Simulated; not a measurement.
# BH8NO2Si2: one molecule under many settings, part 2 of 2

Gaussian basis; the settings change from run to run.

## Step 6: PBE/cc-pVTZ-DK

Contents of in.yaml:

```yaml
crystal:
  periodic: [false, false, false]
  atoms:
    - {symbol: N, position_ang: [-1.104641, 1.725940, 0.099306]}
    - {symbol: B, position_ang: [-0.194322, 0.669693, 0.272488]}
    - {symbol: O, position_ang: [-0.214567, -0.463714, -0.510603]}
    - {symbol: Si, position_ang: [-1.085362, -1.047273, -1.767461]}
    - {symbol: O, position_ang: [0.755885, 0.758895, 1.256223]}
    - {symbol: Si, position_ang: [1.925125, -0.329840, 1.657554]}
    - {symbol: H, position_ang: [-1.828581, 1.731188, -0.594877]}
    - {symbol: H, position_ang: [-1.073453, 2.542177, 0.682124]}
    - {symbol: H, position_ang: [-2.180967, -0.105454, -2.133786]}
    - {symbol: H, position_ang: [-0.192925, -1.228059, -2.938252]}
    - {symbol: H, position_ang: [-1.677344, -2.351436, -1.382900]}
    - {symbol: H, position_ang: [2.850659, -0.564465, 0.519309]}
    - {symbol: H, position_ang: [2.677783, 0.257604, 2.792070]}
    - {symbol: H, position_ang: [1.329411, -1.624355, 2.077703]}
basis:
  gaussian: {orbitals: cc-pVTZ-DK}
hamiltonian: {xc: {name: PBE}}
```

Command:

```
> dft run in.yaml --threads 4 --pin off --events-out ev --progress --plain --max-ram 11315MiB
```

What it wrote:

```text
Functional definition: PBE
  name "PBE"
  cite "Perdew, Burke & Ernzerhof, Phys. Rev. Lett. 77, 3865 (1996) doi:10.1103/PhysRevLett.77.3865"
  parent pbe
  parameter kappa = 0.804
  parameter beta = 0.06672455060314922
  exchange = pbe_x(kappa = kappa, mu = beta*pi^2/3)
  correlation = pbe_c(beta = beta)
1743 factors; their error is unknown
mean field evaluation 1: about -22159.7190 eV, gradient 9.8e1 eV
mean field evaluation 2: about -22101.4028 eV, gradient 1.9e2 eV
mean field evaluation 4: about -22175.0932 eV, gradient 2.1e1 eV
mean field evaluation 8: about -22175.9052 eV, gradient 2.1e-1 eV
mean field evaluation 16: about -22175.8346 eV, gradient 4.1e-5 eV
mean field -22175.83462299 eV, -814.9468910745 hartree, gradient 6.7e-5 eV, S^2 0.000000; 0 other end points of the search recorded, 0 dependent functions left out
reference -22175.83467578 eV, -814.9468930142 hartree; 32, 32 occupied and 268, 268 virtual orbitals, 1743 factors
Total energy: -22175.83467578 eV, -814.9468930142 hartree
Relativity: scalar
```

Wall time 3.3 s (4 threads of Arm Neoverse V2, shared host).

## Step 7: rPW86-PBE/6-31G*

Set apart from the defaults: multiplicity 3, restricted open-shell orbitals, atoms shaken by 0.03 Å, density fitting with def2-universal-jkfit, rVV10 dispersion.

Contents of in.yaml:

```yaml
crystal:
  periodic: [false, false, false]
  atoms:
    - {symbol: N, position_ang: [-1.077231, 1.764844, 0.131223]}
    - {symbol: B, position_ang: [-0.201791, 0.644804, 0.265705]}
    - {symbol: O, position_ang: [-0.223819, -0.495372, -0.542078]}
    - {symbol: Si, position_ang: [-1.047616, -1.072310, -1.794681]}
    - {symbol: O, position_ang: [0.716742, 0.750190, 1.298980]}
    - {symbol: Si, position_ang: [1.865029, -0.320710, 1.645146]}
    - {symbol: H, position_ang: [-1.828016, 1.688615, -0.613090]}
    - {symbol: H, position_ang: [-1.089749, 2.571219, 0.714909]}
    - {symbol: H, position_ang: [-2.160922, -0.065279, -2.123984]}
    - {symbol: H, position_ang: [-0.251653, -1.230169, -2.906135]}
    - {symbol: H, position_ang: [-1.667512, -2.355419, -1.451630]}
    - {symbol: H, position_ang: [2.830432, -0.609014, 0.579026]}
    - {symbol: H, position_ang: [2.663604, 0.287126, 2.822873]}
    - {symbol: H, position_ang: [1.385799, -1.608851, 2.121523]}
basis:
  gaussian: {orbitals: "6-31G*", fitting: {mean_field: def2-universal-jkfit}}
magnetization: {spin_polarized: false, initial_magnetization: 2}
hamiltonian: {xc: {name: rPW86-PBE}, dispersion: rvv10}
output: {forces: true}
```

The command is unchanged.

What it wrote (excerpt; [...] marks lines left out):

```text
Functional definition: rPW86-PBE+rVV10
  name "rPW86-PBE+rVV10"
  cite "Murray, Lee & Langreth, J. Chem. Theory Comput. 5, 2754 (2009) doi:10.1021/ct900365q"
  cite "Perdew, Burke & Ernzerhof, Phys. Rev. Lett. 77, 3865 (1996) doi:10.1103/PhysRevLett.77.3865"
  cite "Vydrov & Van Voorhis, J. Chem. Phys. 133, 244103 (2010) doi:10.1063/1.3521275"
  cite "Sabatini, Gorni & de Gironcoli, Phys. Rev. B 87, 041108(R) (2013) doi:10.1103/PhysRevB.87.041108"
  parent "pbe"
[...]
706 factors; integrals over basis functions are off by at most 8.4e-2 eV
[...]
mean field -22165.65467041 eV, -814.5727847172 hartree, gradient 2.7e-6 eV, S^2 2.000000; 12 other end points of the search recorded, 0 dependent functions left out
[...]
reference -22165.65480931 eV, -814.5727898216 hartree; 33, 31 occupied and 81, 83 virtual orbitals, 706 factors
Total energy: -22165.65480931 eV, -814.5727898216 hartree
[...]
Atom 4 at     0.716742     0.750190     1.298980 Å, force    -2.347731     2.208205    -0.743638 eV/Å
Atom 5 at     1.865029    -0.320710     1.645146 Å, force     3.122125    -0.997106     1.941115 eV/Å
Atom 6 at    -1.828016     1.688615    -0.613090 Å, force     0.031815     0.092842    -0.017616 eV/Å
Atom 7 at    -1.089749     2.571219     0.714909 Å, force     0.196231     1.658342     1.353626 eV/Å
Atom 8 at    -2.160922    -0.065279    -2.123984 Å, force     0.266634    -0.302739     0.083158 eV/Å
Atom 9 at    -0.251653    -1.230169    -2.906135 Å, force     1.817663    -0.355030    -2.062961 eV/Å
Atom 10 at    -1.667512    -2.355419    -1.451630 Å, force    -0.136895    -0.621917     0.351831 eV/Å
Atom 11 at     2.830432    -0.609014     0.579026 Å, force     0.306142    -0.105651    -0.642687 eV/Å
Atom 12 at     2.663604     0.287126     2.822873 Å, force    -0.499320    -0.186471    -0.619643 eV/Å
Atom 13 at     1.385799    -1.608851     2.121523 Å, force    -0.478841    -0.873024     0.200911 eV/Å
Dipole moment:    -0.310834     0.594017     0.103896 e Å
```

Run time: 35 s. Hardware: 4 threads of Arm Neoverse V2, shared host.

Largest force 4.227 eV/Å, dipole 3.26 D.

## Step 8: CAM-B3LYP/STO-3G

Options: D3(BJ) dispersion, high accuracy, the search for lower states set to off.

Contents of in.yaml:

```yaml
crystal:
  periodic: [false, false, false]
  atoms:
    - {symbol: N, position_ang: [-1.104641, 1.725940, 0.099306]}
    - {symbol: B, position_ang: [-0.194322, 0.669693, 0.272488]}
    - {symbol: O, position_ang: [-0.214567, -0.463714, -0.510603]}
    - {symbol: Si, position_ang: [-1.085362, -1.047273, -1.767461]}
    - {symbol: O, position_ang: [0.755885, 0.758895, 1.256223]}
    - {symbol: Si, position_ang: [1.925125, -0.329840, 1.657554]}
    - {symbol: H, position_ang: [-1.828581, 1.731188, -0.594877]}
    - {symbol: H, position_ang: [-1.073453, 2.542177, 0.682124]}
    - {symbol: H, position_ang: [-2.180967, -0.105454, -2.133786]}
    - {symbol: H, position_ang: [-0.192925, -1.228059, -2.938252]}
    - {symbol: H, position_ang: [-1.677344, -2.351436, -1.382900]}
    - {symbol: H, position_ang: [2.850659, -0.564465, 0.519309]}
    - {symbol: H, position_ang: [2.677783, 0.257604, 2.792070]}
    - {symbol: H, position_ang: [1.329411, -1.624355, 2.077703]}
basis:
  gaussian: {orbitals: STO-3G}
hamiltonian: {xc: {name: CAM-B3LYP}, dispersion: d3bj}
accuracy: high
scf: {lower_state_search: off}
```

Launched as before.

What it wrote (excerpt; [...] marks lines left out):

```text
Functional definition: CAM-B3LYP
  name "CAM-B3LYP"
  cite "Yanai, Tew & Handy, Chem. Phys. Lett. 393, 51 (2004) doi:10.1016/j.cplett.2004.06.011"
  cite "Iikura, Tsuneda, Yanai & Hirao, J. Chem. Phys. 115, 3540 (2001) doi:10.1063/1.1383587"
  cite "Becke, Phys. Rev. A 38, 3098 (1988) doi:10.1103/PhysRevA.38.3098"
  cite "Lee, Yang & Parr, Phys. Rev. B 37, 785 (1988) doi:10.1103/PhysRevB.37.785"
  cite "Vosko, Wilk & Nusair, Can. J. Phys. 58, 1200 (1980) doi:10.1139/p80-159"
[...]
  # Exact exchange under (alpha + beta erf(omega r))/r, Becke's under what is left of 1/r.
[...]
985 factors; integrals over basis functions are off by at most 3.0e-8 eV
359 factors; integrals over basis functions are off by at most 1.0e-9 eV
[...]
mean field -21878.67581689 eV, -804.0265063714 hartree, gradient 3.1e-8 eV, S^2 0.000000; 0 other end points of the search recorded, 0 dependent functions left out
reference -21878.67583763 eV, -804.0265071338 hartree; 32, 32 occupied and 14, 14 virtual orbitals, 985 factors
Total energy: -21878.93353127 eV, -804.0359772004 hartree
Checks for a lower state left out: stability, starts, cluster_reference, orbital_swaps, neighbouring_geometries, increment
```

It took 1.2 s on 4 threads of Arm Neoverse V2, shared host.

## Step 9: wB97X-V/pcseg-2

Options: charge +1, multiplicity 2, the search for lower states set to full.

Changes to in.yaml since step 8:

```diff
@@ -18,5 +18,7 @@
 basis:
-  gaussian: {orbitals: STO-3G}
-hamiltonian: {xc: {name: CAM-B3LYP}, dispersion: d3bj}
-accuracy: high
-scf: {lower_state_search: off}
+  gaussian: {orbitals: pcseg-2}
+total_charge: 1
+magnetization: {spin_polarized: true, initial_magnetization: 1}
+hamiltonian: {xc: {name: wB97X-V}}
+scf: {lower_state_search: full}
+output: {forces: true}
```

Launched as before.

What it wrote (excerpt; [...] marks lines left out):

```text
Functional definition: wB97X-V
  name "wB97X-V"
  cite "Mardirossian & Head-Gordon, Phys. Chem. Chem. Phys. 16, 9904 (2014) doi:10.1039/C3CP54374A"
  cite "Becke, J. Chem. Phys. 107, 8554 (1997) doi:10.1063/1.475007"
  cite "Vydrov & Van Voorhis, J. Chem. Phys. 133, 244103 (2010) doi:10.1063/1.3521275"
[...]
      + integral(e_c_pw_opposite_spin*poly(b97_u_opposite, cos0, cos1)) + vv10(b, c)
1570 factors; their error is unknown
390 factors; integrals over basis functions are off by at most 9.8e-6 eV
[...]
mean field -22140.68428289 eV, -813.6551399013 hartree, gradient 2.2e-5 eV, S^2 0.759805; 11 other end points of the search recorded, 0 dependent functions left out
[...]
reference -22140.68427959 eV, -813.6551397801 hartree; 32, 31 occupied and 268, 269 virtual orbitals, 1570 factors
Total energy: -22140.68427959 eV, -813.6551397801 hartree
[...]
Atom 4 at     0.755885     0.758895     1.256223 Å, force    -2.204152     1.448649    -1.166601 eV/Å
Atom 5 at     1.925125    -0.329840     1.657554 Å, force     1.816114    -1.145373     0.998797 eV/Å
Atom 6 at    -1.828581     1.731188    -0.594877 Å, force    -0.615750    -0.023009    -0.613450 eV/Å
Atom 7 at    -1.073453     2.542177     0.682124 Å, force     0.031962     0.692328     0.490171 eV/Å
Atom 8 at    -2.180967    -0.105454    -2.133786 Å, force     0.123398     0.204126     0.253969 eV/Å
Atom 9 at    -0.192925    -1.228059    -2.938252 Å, force     0.008562     0.154452     0.218902 eV/Å
Atom 10 at    -1.677344    -2.351436    -1.382900 Å, force     0.085840     0.215638     0.129841 eV/Å
Atom 11 at     2.850659    -0.564465     0.519309 Å, force    -0.284351     0.146975    -0.132494 eV/Å
Atom 12 at     2.677783     0.257604     2.792070 Å, force    -0.205578     0.040063    -0.174793 eV/Å
Atom 13 at     1.329411    -1.624355     2.077703 Å, force    -0.247172     0.172445    -0.170126 eV/Å
Dipole moment:    -0.785977     1.021689    -0.073707 e Å
```

Wall time 72 s (4 threads of Arm Neoverse V2, shared host); peak memory 1.9 GiB.

Largest force 5.289 eV/Å, ⟨S²⟩ 0.760.

## Step 10: All runs side by side

```csv
level,charge,multiplicity,geometry,functions,energy (eV),time
HSE06/pcseg-2,0,1,"scaled, point charge",300,-22140.186,6.5 s
BHLYP/STO-3G,0,1,relaxed,46,-21880.781,0.45 s
revPBE0/STO-3G,0,1,relaxed,46,-21879.176,0.75 s
r2SCANh/def2-SVP,-1,2,relaxed,132,-22134.575,9 s
PBE/cc-pVTZ-DK,0,1,relaxed,300,-22175.835,3.3 s
rPW86-PBE/6-31G*,0,3,shaken,114,-22165.655,35 s
CAM-B3LYP/STO-3G,0,1,relaxed,46,-21878.934,1.2 s
wB97X-V/pcseg-2,1,2,relaxed,300,-22140.684,72 s
```

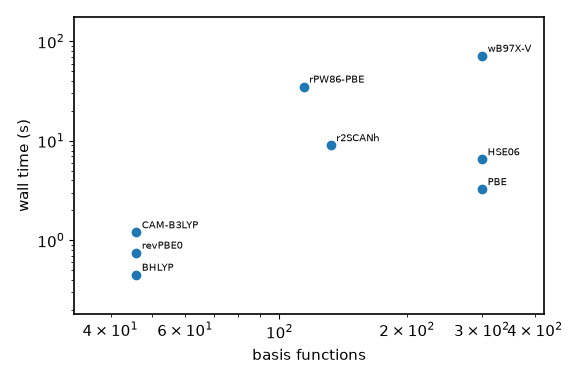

Wall time against the number of basis functions (shared host).

## Step 11: Outcome

The summary covers parts 1 to 2.

| quantity | value |
| --- | --- |
| runs | 8 |
| quickest | BHLYP/STO-3G, 0.45 s |
| slowest | wB97X-V/pcseg-2, 72 s |
| spread of total energies, same state and geometry | 296.9 eV |
| dipole, same state and geometry | 1.10 to 1.12 D |

What this shows: wB97X-V/pcseg-2 took 159 times as long as BHLYP/STO-3G. The jobs differ in tasks and options as well as level. The totals spread over 297 eV; they can't be compared across methods or bases. Some of these runs are scalar-relativistic and others not, which shifts the totals of all-electron atoms past neon by several eV an atom and more; core potentials, where a basis has them, take the core out of the total altogether. At the PBE0-D4/def2-TZVP geometry and in the same state, the sound runs without point charges leave forces up to 1.93 eV/Å (revPBE0/STO-3G).
